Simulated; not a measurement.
# CuO: magnetic states

Aim: for CuO, compare magnetic states.

Computed with an electronic-structure code (DFT r2SCAN+U, scalar-relativistic, plane waves, PAW, unless a step's input says otherwise).

**1. Starting point**

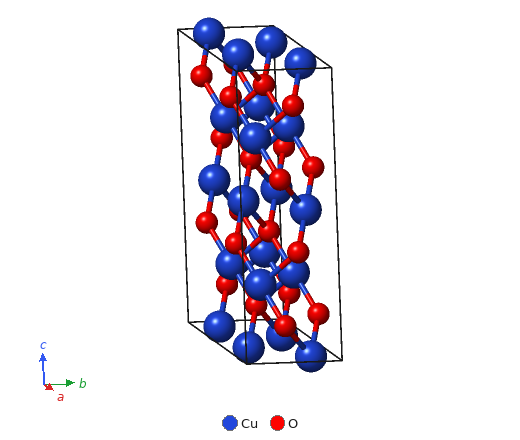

Start, viewed slightly off an axis; copper blue, oxygen red. Atoms on the faces are drawn again on the opposite ones.

Coordinates:

```xyz
32
Lattice="9.3680 0.0000 0.0000 0.0000 3.4230 0.0000 -1.7001 0.0000 10.1161" Properties=species:S:1:pos:R:3 pbc="T T T"
Cu    1.1710    0.8558    0.0000
Cu    0.3209    0.8558    5.0581
Cu    5.8550    0.8558    0.0000
Cu    5.0049    0.8558    5.0581
Cu    3.5130    2.5673    0.0000
Cu    2.6629    2.5673    5.0581
Cu    8.1970    2.5673    0.0000
Cu    7.3469    2.5673    5.0581
Cu    0.7460    2.5673    2.5290
Cu   -0.1041    2.5673    7.5871
Cu    5.4300    2.5673    2.5290
Cu    4.5799    2.5673    7.5871
Cu    3.0880    0.8558    2.5290
Cu    2.2379    0.8558    7.5871
Cu    7.7720    0.8558    2.5290
Cu    6.9219    0.8558    7.5871
O    -0.2125    1.4322    1.2645
O    -1.0626    1.4322    6.3226
O     4.4715    1.4322    1.2645
O     3.6214    1.4322    6.3226
O     2.1295    3.1437    1.2645
O     1.2794    3.1437    6.3226
O     6.8135    3.1437    1.2645
O     5.9634    3.1437    6.3226
O    -0.6375    1.9908    3.7935
O    -1.4876    1.9908    8.8516
O     4.0465    1.9908    3.7935
O     3.1964    1.9908    8.8516
O     1.7045    0.2793    3.7935
O     0.8544    0.2793    8.8516
O     6.3885    0.2793    3.7935
O     5.5384    0.2793    8.8516
```

The structure rests on an entry of the Crystallography Open Database; cell or positions may have been set otherwise for this series.

**2. Single point: CuO**

input.yaml

```yaml
crystal:
  lattice:
    - [9.368, 0.0, 0.0]
    - [0.0, 3.423, 0.0]
    - [-1.700121148, 0.0, 10.1161332574]
  atoms:
    - { symbol: Cu, position: [0.125, 0.25, 0.0], spin: 1.0 }
    - { symbol: Cu, position: [0.125, 0.25, 0.5], spin: -1.0 }
    - { symbol: Cu, position: [0.625, 0.25, 0.0], spin: -1.0 }
    - { symbol: Cu, position: [0.625, 0.25, 0.5], spin: 1.0 }
    - { symbol: Cu, position: [0.375, 0.75, 0.0], spin: -1.0 }
    - { symbol: Cu, position: [0.375, 0.75, 0.5], spin: 1.0 }
    - { symbol: Cu, position: [0.875, 0.75, 0.0], spin: 1.0 }
    - { symbol: Cu, position: [0.875, 0.75, 0.5], spin: -1.0 }
    - { symbol: Cu, position: [0.125, 0.75, 0.25], spin: 1.0 }
    - { symbol: Cu, position: [0.125, 0.75, 0.75], spin: -1.0 }
    - { symbol: Cu, position: [0.625, 0.75, 0.25], spin: -1.0 }
    - { symbol: Cu, position: [0.625, 0.75, 0.75], spin: 1.0 }
    - { symbol: Cu, position: [0.375, 0.25, 0.25], spin: 1.0 }
    - { symbol: Cu, position: [0.375, 0.25, 0.75], spin: -1.0 }
    - { symbol: Cu, position: [0.875, 0.25, 0.25], spin: -1.0 }
    - { symbol: Cu, position: [0.875, 0.25, 0.75], spin: 1.0 }
    - { symbol: O, position: [0.0, 0.4184, 0.125] }
    - { symbol: O, position: [0.0, 0.4184, 0.625] }
    - { symbol: O, position: [0.5, 0.4184, 0.125] }
    - { symbol: O, position: [0.5, 0.4184, 0.625] }
    - { symbol: O, position: [0.25, 0.9184, 0.125] }
    - { symbol: O, position: [0.25, 0.9184, 0.625] }
    - { symbol: O, position: [0.75, 0.9184, 0.125] }
    - { symbol: O, position: [0.75, 0.9184, 0.625] }
    - { symbol: O, position: [0.0, 0.5816, 0.375] }
    - { symbol: O, position: [0.0, 0.5816, 0.875] }
    - { symbol: O, position: [0.5, 0.5816, 0.375] }
    - { symbol: O, position: [0.5, 0.5816, 0.875] }
    - { symbol: O, position: [0.25, 0.0816, 0.375] }
    - { symbol: O, position: [0.25, 0.0816, 0.875] }
    - { symbol: O, position: [0.75, 0.0816, 0.375] }
    - { symbol: O, position: [0.75, 0.0816, 0.875] }
magnetization:
  spin_polarized: true
scf:
  occupations: { method: gaussian, width: 0.02 }
output:
  forces: true
  stress: true
  populations: true
  write_density: true
  write_potential: true
  elf: true
  volumetric_format: npy
hamiltonian:
  hubbard: { sites: [{ species: Cu, l: d, u_eff: 4.0 }] }
  xc: r2scan
kpoints:
  mp_grid: { grid: [2, 6, 2] }
```

On the command line:

```sh
$ dft run input.yaml --threads 4 --pin off --max-ram 12288MiB --backend cpu --events-out ev --progress --plain --runs-dir out
```

The program printed:

```text
Warning: RAYON_NUM_THREADS=4 ignored (pool sized by the plan → 4); use --threads N
Cu: projections on atomic orbitals take those of the free atom [Ne] 3s2 3p6 3d10 4s1, of charge +0.00 (hamiltonian.pseudopotentials.projection_atoms); the dataset's partial waves leave at most 2.0e-6 of an orbital's norm unspanned inside its sphere
O: projections on atomic orbitals take those of the free atom [He] 2s2 2p4, of charge +0.00 (hamiltonian.pseudopotentials.projection_atoms); the dataset's partial waves leave at most 1.9e-8 of an orbital's norm unspanned inside its sphere
Engine: dft, x86_64-unknown-linux-gnu
Pseudopotentials: kind: paw
Pseudopotential: Cu, paw, valence charge 19, recommended cutoff 500 eV (meta_gga), Cu.paw
Pseudopotential: O, paw, valence charge 6, recommended cutoff 500 eV (meta_gga), O.paw
Functional definition: r2SCAN
  parameter k0 = 0.174
  parameter k1 = 0.065
  parameter a1 = 4.9479
  exchange = r2scan_x(k0 = k0, k1 = k1, a1 = a1)
  correlation = r2scan_c
Crystal: 32 atoms, lattice volume = 324.391 Å³
Basis set: ecut = 500 eV, 8225 PW (Γ), exchange–correlation on 288×100×300 points (64 copies of the dense FFT grid, shifted against one another)
Bands: 250, of which v1, the nominal top of the filled ones, is band 200 counted from 1 (199 counted from 0)
Symmetry: 8 space group operations
Space group: P21/c (ITA 14), of the structure as read, at distance tolerance 6.9e-5 Å
Magnetic group: BNS 14.80 (UNI 87), of the structure as read, at distance tolerance 6.9e-5 Å
k-points: 16 of 24
Non-local potential: Cu, projectors of the file, l = 0: 3, l = 1: 2, l = 2: 3, l = 3: 1
Non-local potential: O, projectors of the file, l = 0: 2, l = 1: 2, l = 2: 1
PAW form: soft (Blöchl's): semilocal exchange-correlation on the pseudo side does not see the compensation charge
PAW frozen core: Cu, regenerated for the run's functional (the file was generated under x = pbe(κ = 0.804, μ = 0.2195149727645171), c = pbe(β = 0.06672455060314922))
PAW frozen core: O, regenerated for the run's functional (the file was generated under x = pbe(κ = 0.804, μ = 0.2195149727645171), c = pbe(β = 0.06672455060314922))
PAW one-centre angular grid: Cu, 590 points (default); XC on 160 Gauss nodes
PAW one-centre angular grid: O, 302 points (default); XC on 160 Gauss nodes
Initial density: superposition of atomic densities (chi_scale 0.1, normalization cell, long waves kept (reshape's long-wave potential 0.00 eV rms))
Starting moments: Σ|m| = 16 μB on 16 of 32 sites
Starting magnetic order: antiferromagnet; a translation exchanges its spin sublattices: spin-degenerate at every k-point
Initial wavefunctions: pseudopotential atomic-orbital guess
Functional: x = r2scan, c = r2scan; τ floored in thin density (d = 2e-4 eV/Å³)
the translation (0, 0, 0.5) carries every atom to within crystal.symmetry.tolerance of an atom of its element with the starting moment reversed, but both spin channels are solved: the dense FFT box has an odd point count along it
iter 1 solved again at ethr=2.64e-3 eV; its pass at ethr=3.10e-3 eV (dr2=1.06e1 eV) is discarded
SCF iter   1: F=—  HF=-115156.504426 eV  |F-HF|=—  |Δ(HF+E_count)|=         —  Δρ=8.33e-2 (↑8.33e-2 ↓8.33e-2)  dr2=1.06e1  dr2_τ=2.26e-1  dr2_m=1.62e1  M=-0.000 μB ∫|m|=6.784 μB  β_m=0.30  ethr=2.64e-3  ⟨swp⟩=1.7  Hψ=35108  notcnv=0
preconditioner: auto → Resta (q_TF=auto, 2.825 Å⁻¹)  ε∞=6.6  [insulator: Δε(μ)=0.035 eV  Ē_g=14.396 eV  σ=0.020 eV  W_gap=0.58  n_scr=134 (ndim 8)  ℏωp=34.0 eV  f_vac=0.000  D(μ)=6.79/eV (n_scr^D=32)  ε∞_Penn≈6.6]
spin=Collinear: Resta preconditioning applied to the charge; magnetization (m = ρ↑ − ρ↓) channel mixes plain (no charge-response kernel on spin).
SCF iter   2: F=—  HF=-115159.096546 eV  |F-HF|=—  |Δ(HF+E_count)|=    2.59e0  Δρ=4.39e-2 (↑4.39e-2 ↓4.39e-2)  dr2=1.68e0  dr2_τ=1.10e-1  dr2_m=4.32e0  M=0.000 μB ∫|m|=9.157 μB  β_m=0.30  ethr=2.64e-3  ⟨swp⟩=2.0  Hψ=12230  notcnv=0  κ⁻¹=1.0e0(r=1)
SCF iter   3: F=—  HF=-115162.368603 eV  |F-HF|=—  |Δ(HF+E_count)|=    3.27e0  Δρ=2.91e-2 (↑2.91e-2 ↓2.91e-2)  dr2=1.49e0  dr2_τ=3.90e-2  dr2_m=1.50e0  M=0.000 μB ∫|m|=10.356 μB  β_m=0.30  ethr=4.20e-4  ⟨swp⟩=2.7  Hψ=12464  notcnv=0  defer=1340  κ⁻¹=3.4e-3(r=2)
SCF iter   4: F=—  HF=-115165.487796 eV  |F-HF|=—  |Δ(HF+E_count)|=    3.12e0  Δρ=1.58e-2 (↑1.58e-2 ↓1.58e-2)  dr2=2.10e-1  dr2_τ=2.29e-2  dr2_m=6.36e-1  M=0.000 μB ∫|m|=11.001 μB  β_m=0.30  ethr=3.71e-4  ⟨swp⟩=3.0  Hψ=11890  notcnv=0  defer=1340  κ⁻¹=1.8e-3(r=3)
SCF iter   5: F=—  HF=-115166.441804 eV  |F-HF|=—  |Δ(HF+E_count)|=   9.54e-1  Δρ=1.12e-2 (↑1.12e-2 ↓1.12e-2)  dr2=2.07e-1  dr2_τ=8.68e-3  dr2_m=3.11e-1  M=0.000 μB ∫|m|=11.957 μB  β_m=1.00  ethr=5.24e-5  ⟨swp⟩=2.1  Hψ=12234  notcnv=0  defer=1340  κ⁻¹=1.0e-4(r=4)
SCF iter   6: F=—  HF=-115167.131804 eV  |F-HF|=—  |Δ(HF+E_count)|=   6.90e-1  Δρ=5.20e-3 (↑5.20e-3 ↓5.20e-3)  dr2=1.46e-1  dr2_τ=2.51e-3  dr2_m=2.22e-2  M=0.000 μB ∫|m|=12.574 μB  β_m=1.00  ethr=5.16e-5  ⟨swp⟩=3.0  Hψ=13568  notcnv=0  defer=1340  κ⁻¹=4.6e-5(r=5)
SCF iter   7: F=—  HF=-115167.655309 eV  |F-HF|=—  |Δ(HF+E_count)|=   5.24e-1  Δρ=4.16e-3 (↑4.16e-3 ↓4.16e-3)  dr2=9.11e-3  dr2_τ=1.15e-3  dr2_m=4.54e-2  M=0.000 μB ∫|m|=13.091 μB  β_m=1.00  ethr=3.65e-5  ⟨swp⟩=2.1  Hψ=9708  notcnv=0  defer=1340  κ⁻¹=3.3e-5(r=6)
SCF iter   8: F=—  HF=-115168.045293 eV  |F-HF|=—  |Δ(HF+E_count)|=   3.90e-1  Δρ=5.55e-3 (↑5.55e-3 ↓5.55e-3)  dr2=1.80e-1  dr2_τ=1.59e-3  dr2_m=4.05e-2  M=0.000 μB ∫|m|=13.492 μB  β_m=1.00  ethr=2.28e-6  ⟨swp⟩=2.0  Hψ=13640  notcnv=0  defer=1340  κ⁻¹=3.5e-6(r=7)
SCF iter   9: F=—  HF=-115168.352208 eV  |F-HF|=—  |Δ(HF+E_count)|=   3.07e-1  Δρ=6.91e-3 (↑6.91e-3 ↓6.91e-3)  dr2=4.11e-1  dr2_τ=1.58e-3  dr2_m=2.22e-2  M=0.000 μB ∫|m|=13.757 μB  β_m=1.00  ethr=2.28e-6  ⟨swp⟩=2.0  Hψ=13480  notcnv=0  defer=1340  κ⁻¹=8.7e-8(r=8)
[... 4 lines left out ...]
spin-set hold released at iteration 12 (site moments contracting): the magnetisation degrees of freedom join the quasi-Newton model from the next iteration; the mixer history was flushed
[... 1 line left out ...]
SCF iter  14: F=—  HF=-115168.881773 eV  |F-HF|=—  |Δ(HF+E_count)|=   3.55e-2  Δρ=1.08e-3 (↑1.08e-3 ↓1.08e-3)  dr2=8.58e-3  dr2_τ=2.90e-5  dr2_m=9.98e-4  M=0.000 μB ∫|m|=14.085 μB  β_m=0.30  ethr=1.82e-7  ⟨swp⟩=2.0  Hψ=13060  notcnv=0  defer=1340  κ⁻¹=6.2e-2(r=2)
SCF iter  15: F=—  HF=-115168.947411 eV  |F-HF|=—  |Δ(HF+E_count)|=   6.56e-2  Δρ=1.22e-3 (↑1.22e-3 ↓1.22e-3)  dr2=4.71e-3  dr2_τ=3.44e-5  dr2_m=3.17e-3  M=0.000 μB ∫|m|=14.211 μB  β_m=0.30  ethr=1.82e-7  ⟨swp⟩=3.0  Hψ=15884  notcnv=0  defer=1340  κ⁻¹=1.0e-2(r=3)
SCF iter  16: F=—  HF=-115168.956026 eV  |F-HF|=—  |Δ(HF+E_count)|=   8.61e-3  Δρ=4.23e-4 (↑4.23e-4 ↓4.23e-4)  dr2=7.55e-4  dr2_τ=1.39e-5  dr2_m=2.82e-4  M=0.000 μB ∫|m|=14.264 μB  β_m=0.30  ethr=1.82e-7  ⟨swp⟩=2.4  Hψ=13412  notcnv=0  defer=1340  κ⁻¹=2.2e-3(r=4)
SCF iter  17: F=—  HF=-115168.956565 eV  |F-HF|=—  |Δ(HF+E_count)|=   5.39e-4  Δρ=2.25e-4 (↑2.25e-4 ↓2.25e-4)  dr2=1.44e-4  dr2_τ=3.17e-6  dr2_m=6.72e-5  M=0.000 μB ∫|m|=14.283 μB  β_m=0.30  ethr=1.82e-7  ⟨swp⟩=2.0  Hψ=13268  notcnv=0  defer=1340  κ⁻¹=6.4e-4(r=5)
SCF iter  18: F=—  HF=-115168.956728 eV  |F-HF|=—  |Δ(HF+E_count)|=   1.63e-4  Δρ=1.12e-4 (↑1.12e-4 ↓1.12e-4)  dr2=4.61e-5  dr2_τ=6.07e-7  dr2_m=7.40e-6  M=0.000 μB ∫|m|=14.279 μB  β_m=0.30  ethr=3.61e-8  ⟨swp⟩=2.0  Hψ=11008  notcnv=0  defer=1340  κ⁻¹=1.8e-4(r=6)
SCF iter  19: F=—  HF=-115168.956274 eV  |F-HF|=—  |Δ(HF+E_count)|=   4.54e-4  Δρ=2.69e-5 (↑2.69e-5 ↓2.69e-5)  dr2=3.67e-6  dr2_τ=7.69e-8  dr2_m=5.26e-7  M=0.000 μB ∫|m|=14.275 μB  β_m=0.30  ethr=1.15e-8  ⟨swp⟩=2.0  Hψ=13060  notcnv=0  defer=1340  κ⁻¹=4.7e-5(r=7)
SCF iter  20: F=—  HF=-115168.956275 eV  |F-HF|=—  |Δ(HF+E_count)|=   1.72e-6  Δρ=1.79e-5 (↑1.79e-5 ↓1.79e-5)  dr2=2.26e-6  dr2_τ=1.55e-8  dr2_m=2.34e-7  M=0.000 μB ∫|m|=14.275 μB  β_m=0.30  ethr=9.18e-10  ⟨swp⟩=2.0  Hψ=11008  notcnv=0  defer=1340  κ⁻¹=5.6e-6(r=8)
SCF iter  21: F=—  HF=-115168.956278 eV  |F-HF|=—  |Δ(HF+E_count)|=   2.30e-6  Δρ=1.99e-5 (↑1.99e-5 ↓1.99e-5)  dr2=2.63e-6  dr2_τ=1.23e-8  dr2_m=1.77e-7  M=0.000 μB ∫|m|=14.276 μB  β_m=0.30  ethr=5.64e-10  ⟨swp⟩=2.0  Hψ=13060  notcnv=0  defer=1340  κ⁻¹=5.9e-7(r=8)
SCF iter  22: F=—  HF=-115168.956277 eV  |F-HF|=—  |Δ(HF+E_count)|=   6.01e-7  Δρ=1.62e-5 (↑1.62e-5 ↓1.62e-5)  dr2=1.64e-6  dr2_τ=7.95e-9  dr2_m=1.01e-7  M=0.000 μB ∫|m|=14.276 μB  β_m=0.30  ethr=5.64e-10  ⟨swp⟩=1.0  Hψ=6660  notcnv=0  defer=1340  κ⁻¹=1.6e-7(r=8)
SCF iter  23: F=-115168.956277 eV  HF=-115168.956277 eV  |F-HF|=6.95e-8  |Δ(HF+E_count)|=   1.26e-7  Δρ=2.44e-6 (↑2.44e-6 ↓2.44e-6)  dr2=2.09e-8  dr2_τ=2.77e-10  dr2_m=3.85e-9  M=0.000 μB ∫|m|=14.275 μB  ethr=2.50e-11  ⟨swp⟩=10.6  Hψ=56474  notcnv=0
SCF 1 converged in 23 iterations: F = -115168.956277 eV  dr2 = 2.09e-8
this state was not tested for a lower state beside it, because the mixer in use, unlike msr1, does not test its closes by its own steps (another_mixer; see scf.mixing.algorithm and scf.lower_state_search)
SCF converged after 23 iterations
Magnetization: 0.0000 μB (200.0000 up, 200.0000 down)
Absolute magnetization: 14.0949 μB (∫|ρ↑−ρ↓|, with the PAW one-centre terms)
Spin contamination: 7.1718 ħ² per cell (⟨S²⟩ above its minimum at these occupations)
Per-site moments (μB) at R_I (Å): [(0.6548024927684696, 0.8047527440498596), (-0.6548024931008034, 0.8047527440498599), (-0.6548024931008033, 0.8047527440498596), (0.65480249276847, 0.8047527440498599), (-0.6548024931008029, 0.8047527440498596), (0.6548024927684697, 0.8047527440498597), (0.6548024927684699, 0.8047527440498597), (-0.6548024931008029, 0.8047527440498599), (0.6548024927684692, 0.8047527440498597), (-0.6548024931008042, 0.8047527440498596), (-0.6548024931008042, 0.8047527440498596), (0.6548024927684695, 0.8047527440498596), (0.6548024927684691, 0.8047527440498596), (-0.654802493100804, 0.8047527440498596), (-0.6548024931008043, 0.8047527440498596), (0.6548024927684688, 0.8047527440498596), (0.13874663898951725, 0.8047527440498597), (-0.13874663968961679, 0.8047527440498596), (-0.13874663968961679, 0.8047527440498597), (0.13874663898951714, 0.8047527440498596), (0.13874663898951695, 0.8047527440498596), (-0.13874663968961723, 0.8047527440498596), (-0.13874663968961726, 0.8047527440498596), (0.13874663898951708, 0.8047527440498599), (-0.13874663968961684, 0.8047527440498596), (0.13874663898951708, 0.8047527440498596), (0.1387466389895171, 0.8047527440498596), (-0.13874663968961687, 0.8047527440498596), (0.1387466389895176, 0.8047527440498597), (-0.13874663968961695, 0.8047527440498596), (-0.13874663968961695, 0.8047527440498596), (0.13874663898951745, 0.8047527440498599)]
Free energy (F): -115168.956277 eV
Harris-Foulkes:  -115168.956277 eV  (|F-HF|=6.95e-8)
Internal energy: -115168.956277 eV  (E = F + TS)
E sigma→0 (E₀):  -115168.956277 eV
Fermi energy:    11.845473 eV
--- Per-component energies (eV) ---
  E_band       = -7715.671896
  E_kinetic    = 7549.296266
  E_local      = -77331.251035  (includes V_loc(G=0)·N_el)
  E_nonlocal   = 7060.262087
  E_hartree    = 33505.662169
  E_xc         = -2496.332193
  E_vxc        = -3646.219871  (∫ρ·V_xc dr)
  E_hubbard    = 9.799766  (on-site DFT+U / exact-exchange correction)
  E_vhub       = -278.424356  (the Hubbard potential's part of the band-sum identity)
  E_paw        = -29350.595552  (= ΣΔE_a)
  E_vpaw       = -8322.635637  (= ΣTr[D̂ρ^β])
  E_aug_tail   = 0.019689  (compensation charges beyond the density's cutoff)
  E_vtau       = 242.001565  (kinetic-family band-sum trace: ∫τ·v_τ [+ j·A + Jᵃ·Aᵃ] dr)
  E_ewald      = -54110.488692
  E_core_change = -5.328782  (= ΣΔE_core)
  E_smearing   = -0.000000  (= −TS)
  E_closure    = 0.000000  (closes the sum)
  Σ components = -115168.956277   (vs F -115168.956277, Δ=0.00e0)
--- Forces (eV/Å), atoms counted from 1 ---
  atom   1  Cu    -0.09933361     0.06573730     0.04147663
  atom   2  Cu    -0.09933355     0.06573732     0.04147667
  atom   3  Cu    -0.09933355     0.06573732     0.04147667
  atom   4  Cu    -0.09933361     0.06573730     0.04147663
  atom   5  Cu     0.09933355    -0.06573732    -0.04147667
  atom   6  Cu     0.09933361    -0.06573730    -0.04147663
  atom   7  Cu     0.09933361    -0.06573730    -0.04147663
  atom   8  Cu     0.09933355    -0.06573732    -0.04147667
  atom   9  Cu     0.09933361     0.06573730    -0.04147663
  atom  10  Cu     0.09933355     0.06573732    -0.04147667
  atom  11  Cu     0.09933355     0.06573732    -0.04147667
  atom  12  Cu     0.09933361     0.06573730    -0.04147663
  atom  13  Cu    -0.09933361    -0.06573730     0.04147663
  atom  14  Cu    -0.09933355    -0.06573732     0.04147667
  atom  15  Cu    -0.09933355    -0.06573732     0.04147667
  atom  16  Cu    -0.09933361    -0.06573730     0.04147663
  atom  17  O     -0.02014337     0.03658621     0.02557976
  atom  18  O     -0.02014341     0.03658614     0.02557978
  atom  19  O     -0.02014341     0.03658614     0.02557978
  atom  20  O     -0.02014337     0.03658621     0.02557976
  atom  21  O      0.02014337     0.03658621    -0.02557976
  atom  22  O      0.02014341     0.03658614    -0.02557978
  atom  23  O      0.02014341     0.03658614    -0.02557978
  atom  24  O      0.02014337     0.03658621    -0.02557976
  atom  25  O      0.02014341    -0.03658614    -0.02557978
  atom  26  O      0.02014337    -0.03658621    -0.02557976
  atom  27  O      0.02014337    -0.03658621    -0.02557976
  atom  28  O      0.02014341    -0.03658614    -0.02557978
  atom  29  O     -0.02014337    -0.03658621     0.02557976
  atom  30  O     -0.02014341    -0.03658614     0.02557978
  atom  31  O     -0.02014341    -0.03658614     0.02557978
  atom  32  O     -0.02014337    -0.03658621     0.02557976
  max |Σ_I F_I| component: 2.78e-17 eV/Å
--- Stress (GPa, compression-positive) ---
       -0.275640      -0.000000       0.016014
       -0.000000       1.028003      -0.000000
        0.016268      -0.000000       0.698923
  P = ⅓ Tr σ = 0.4838 GPa (4.838 kbar)
--- Band table (eV; the first three rows and the last of 32) ---
[... 4 lines left out ...]
Occupation matrices written to <dir>
--- Löwdin populations: 32 sites ---
  site symbol       q [e]    m [muB]
     0     Cu     17.8650     0.5860
     1     Cu     17.8650    -0.5860
     2     Cu     17.8650    -0.5860
     3     Cu     17.8650     0.5860
     4     Cu     17.8650    -0.5860
     5     Cu     17.8650     0.5860
     6     Cu     17.8650     0.5860
     7     Cu     17.8650    -0.5860
     8     Cu     17.8650     0.5860
     9     Cu     17.8650    -0.5860
    10     Cu     17.8650    -0.5860
    11     Cu     17.8650     0.5860
    12     Cu     17.8650     0.5860
    13     Cu     17.8650    -0.5860
    14     Cu     17.8650    -0.5860
    15     Cu     17.8650     0.5860
    16      O      7.0134     0.1809
    17      O      7.0134    -0.1809
    18      O      7.0134    -0.1809
    19      O      7.0134     0.1809
    20      O      7.0134     0.1809
    21      O      7.0134    -0.1809
    22      O      7.0134    -0.1809
    23      O      7.0134     0.1809
    24      O      7.0134    -0.1809
    25      O      7.0134     0.1809
    26      O      7.0134     0.1809
    27      O      7.0134    -0.1809
    28      O      7.0134     0.1809
    29      O      7.0134    -0.1809
    30      O      7.0134    -0.1809
    31      O      7.0134     0.1809
  spilling = 0.004863 (of n_electrons = 400.000000)
```

Run time: 3.4 min. Hardware: 4 threads of Intel Xeon Platinum 8259CL at 2.50GHz (Skylake/Cascade Lake), shared host; peak memory 4.6 GiB.

By site:

```csv
atom,moment in the atom's sphere (μB),Löwdin electrons
Cu1,0.65,17.86
Cu2,-0.65,17.86
Cu3,-0.65,17.86
Cu4,0.65,17.86
Cu5,-0.65,17.86
Cu6,0.65,17.86
Cu7,0.65,17.86
Cu8,-0.65,17.86
Cu9,0.65,17.86
Cu10,-0.65,17.86
Cu11,-0.65,17.86
Cu12,0.65,17.86
Cu13,0.65,17.86
Cu14,-0.65,17.86
Cu15,-0.65,17.86
Cu16,0.65,17.86
O17,0.14,7.01
O18,-0.14,7.01
O19,-0.14,7.01
O20,0.14,7.01
O21,0.14,7.01
O22,-0.14,7.01
O23,-0.14,7.01
O24,0.14,7.01
O25,-0.14,7.01
O26,0.14,7.01
O27,0.14,7.01
O28,-0.14,7.01
O29,0.14,7.01
O30,-0.14,7.01
O31,-0.14,7.01
O32,0.14,7.01
```

The Löwdin counts miss 1.94 of the 400 electrons, which the atomic orbitals do not span, so they are no charges.

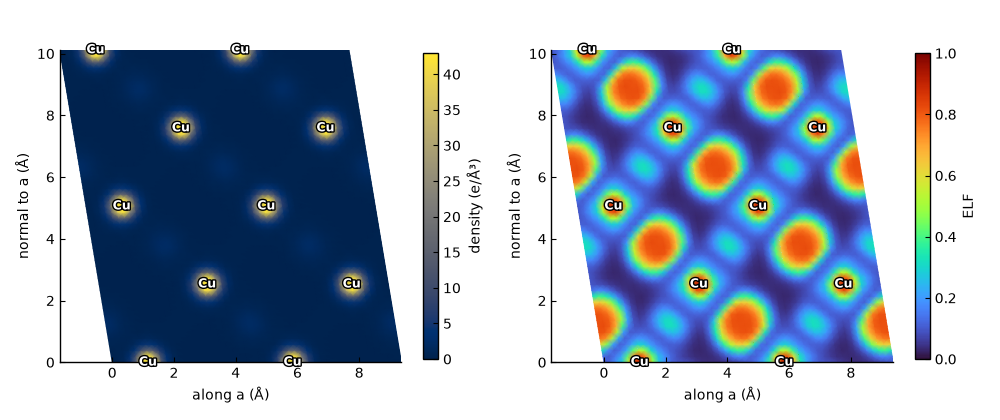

Density (left) and ELF (right) in a lattice plane of the grid's cell (edges 9.37 and 10.26 Å, at 0.250 of the third edge), which holds Cu. Only atoms in the plane are labelled; the density scale stops at 42.95 e/Å³. Both are smooth fields of the valence electrons: close to the nuclei they are not physical.

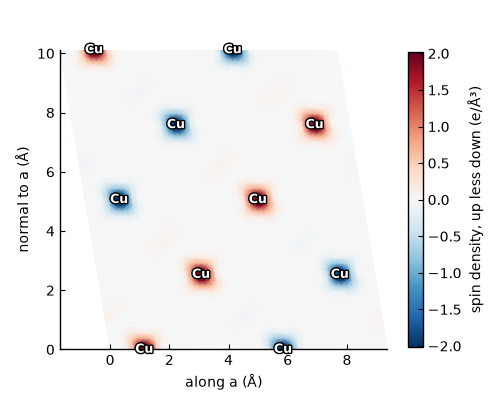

Spin density in a lattice plane of the grid's cell (edges 9.37 and 10.26 Å, at 0.250 of the third edge), which holds Cu.

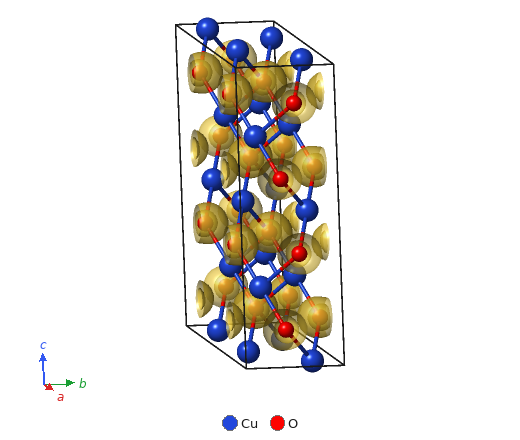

Surface of ELF = 0.77, drawn in one cell.

Outside the cores ELF peaks at 0.83 in the shell around O, 0.6 Å from O.

(Part 1 of 2 ends here.)
